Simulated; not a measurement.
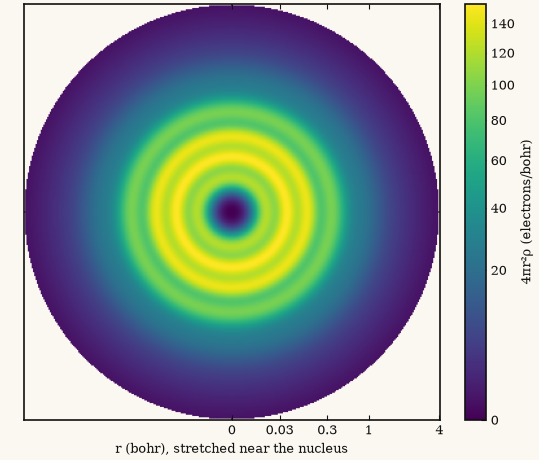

Fig. 1: The radial density 4πr²ρ as a disc about the nucleus, with the radius drawn as r to the power 0.3. There are 4 maxima, at r = 0.0108, 0.0496, 0.137 and 0.352 bohr, parted by minima at 0.0212, 0.0882 and 0.249 bohr, inside which lie 2.0, 11.1 and 30.0 electrons. The configuration has 6 principal shells, so not every shell has a maximum of its own.

**Run report: Pb⁺, atomic calculation**

System: the lead ion Pb⁺ in the configuration [Xe] 4f14 5d9 6s2 6p2 (5d3/2: 4, 5d5/2: 5, 6p1/2: 2).
Method: Dirac Kohn-Sham, PBE, spin-unpolarised, spherical densities, finite nucleus (the in-house radial solver).

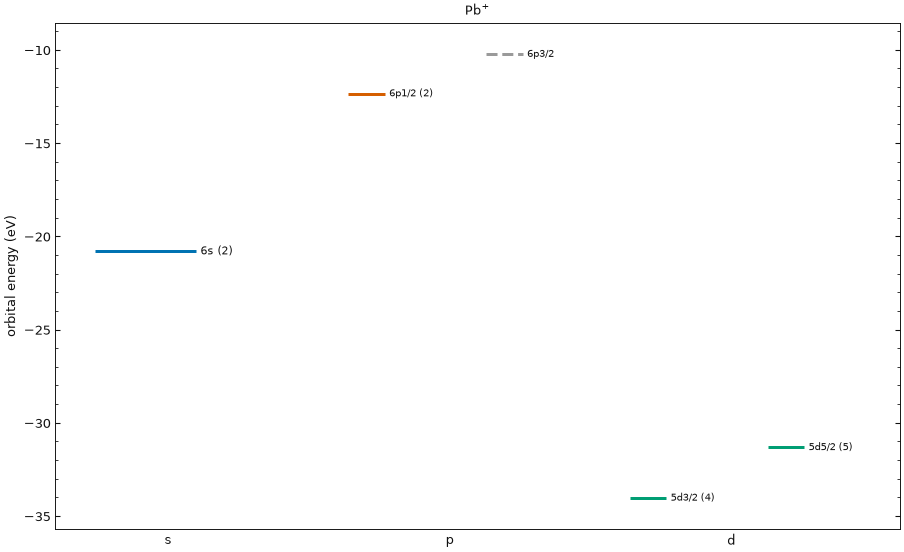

Fig. 2: The outer levels are drawn by angular momentum (occupations in brackets, the lower j at the left of each column, empty levels dashed). The highest occupied level is 6p1/2 at −12.3 eV. From the top down the occupied levels run 6p1/2 (−12.3 eV), 6s (−20.8 eV), 5d5/2 (−31.3 eV), 5d3/2 (−34.0 eV). The lowest empty level drawn is 6p3/2 at −10.2 eV. Spin-orbit splittings: 6p 2.11 eV, 5d 2.71 eV. The open 5d shell lies under a filled one.

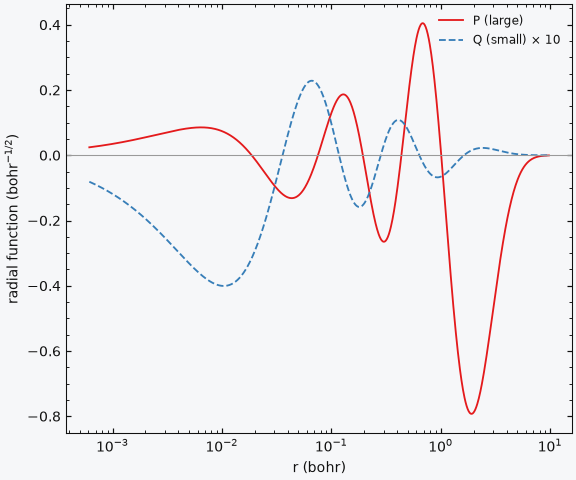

Fig. 3: The large and small radial components of one occupied spinor. It is 6s1/2. The spinor has κ = −1: the large component has l = 0 and 5 radial nodes (r = 0.0187, 0.0754, 0.194, 0.437 and 1.01 bohr), the small one has l = 1. The small component carries 0.011 % of the norm; ⟨r⟩ = 2.19 bohr and the eigenvalue is −20.8 eV. The nodes of P give n − l − 1 and its extent picks the shell; Q has as many nodes as P for κ < 0 and one more for κ > 0.

Input and output of the run follow.

### Input file
```
Z 82
configuration [Xe] 4f14 5d4 5d5 6s2 6p2 6p0
relativity Dirac
functional pbe,pbe
spin unpolarised
j_filling energy
nucleus finite rms 5.5012 fm
c 137.035999084
```

Energies in input and log are in hartree, lengths in bohr (the nuclear radius in fm).

### Log
```
1s1/2   1   2.0000       -3231.36844011
2s1/2   1   2.0000        -577.89876427
2p1/2   1   2.0000        -555.24076808
2p3/2   1   4.0000        -474.78755263
3s1/2   1   2.0000        -139.06809688
3p1/2   1   2.0000        -128.78494997
3p3/2   1   4.0000        -110.83452656
3d3/2   1   4.0000         -93.83939466
3d5/2   1   6.0000         -90.01889563
4s1/2   1   2.0000         -31.84391024
4p1/2   1   2.0000         -27.38200306
4p3/2   1   4.0000         -22.98799748
4d3/2   1   4.0000         -15.69751241
4d5/2   1   6.0000         -14.87723734
4f5/2   1   6.0000          -5.44016416
4f7/2   1   8.0000          -5.25516981
5s1/2   1   2.0000          -5.73398397
5p1/2   1   2.0000          -4.20564485
5p3/2   1   4.0000          -3.37666882
5d3/2   1   4.0000          -1.25059370
5d5/2   1   5.0000          -1.15093038
6s1/2   1   2.0000          -0.76452348
6p1/2   1   2.0000          -0.45364275
6p3/2   1   0.0000          -0.37623686
Etot -20921.789342164735
Ekin 24328.495654835668
Encl -52896.3688770248
Eh 8035.729621438854
Exc -389.6457414144605
err 3.912051979854786e-09
it 15
```

### Orbitals

| orbital | occupation | energy (eV) | ⟨r⟩ (bohr) | outer maximum (bohr) |
| --- | --- | --- | --- | --- |
| 1s | 2 | −87930.0 | 0.01606 | 0.00985 |
| 2s | 2 | −15725.4 | 0.06692 | 0.0574 |
| 2p1/2 | 2 | −15108.9 | 0.05488 | 0.0420 |
| 2p3/2 | 4 | −12919.6 | 0.06380 | 0.0497 |
| 3s | 2 | −3784.2 | 0.1740 | 0.161 |
| 3p1/2 | 2 | −3504.4 | 0.1644 | 0.150 |
| 3p3/2 | 4 | −3016.0 | 0.1807 | 0.166 |
| 3d3/2 | 4 | −2553.5 | 0.1570 | 0.129 |
| 3d5/2 | 6 | −2449.5 | 0.1619 | 0.133 |
| 4s | 2 | −866.517 | 0.3842 | 0.363 |
| 4p1/2 | 2 | −745.102 | 0.3853 | 0.360 |
| 4p3/2 | 4 | −625.535 | 0.4198 | 0.392 |
| 4d3/2 | 4 | −427.151 | 0.4245 | 0.383 |
| 4d5/2 | 6 | −404.830 | 0.4356 | 0.393 |
| 5s | 2 | −156.030 | 0.8527 | 0.790 |
| 4f5/2 | 6 | −148.034 | 0.4506 | 0.348 |
| 4f7/2 | 8 | −143.000 | 0.4569 | 0.352 |
| 5p1/2 | 2 | −114.441 | 0.9096 | 0.827 |
| 5p3/2 | 4 | −91.884 | 0.9993 | 0.904 |
| 5d3/2 | 4 | −34.030 | 1.249 | 1.05 |
| 5d5/2 | 5 | −31.318 | 1.292 | 1.08 |
| 6s | 2 | −20.804 | 2.185 | 1.91 |
| 6p1/2 | 2 | −12.344 | 2.652 | 2.24 |
| 6p3/2 | 0 | −10.238 | 2.977 | 2.51 |

### Summary

- outcome: converged
- total energy: −20921.7893 hartree
- kinetic energy: 24328.4957 hartree
- electron–nucleus energy: −52896.3689 hartree
- Hartree energy: 8035.7296 hartree
- exchange–correlation energy: −389.645741 hartree
- radius at density 0.001 e/bohr³: 4.27 bohr
- SCF iterations: 15
- hardware: 1 CPU thread, shared host

Cost: the run behind this took 0.18 s of wall time on one thread (processor not recorded).
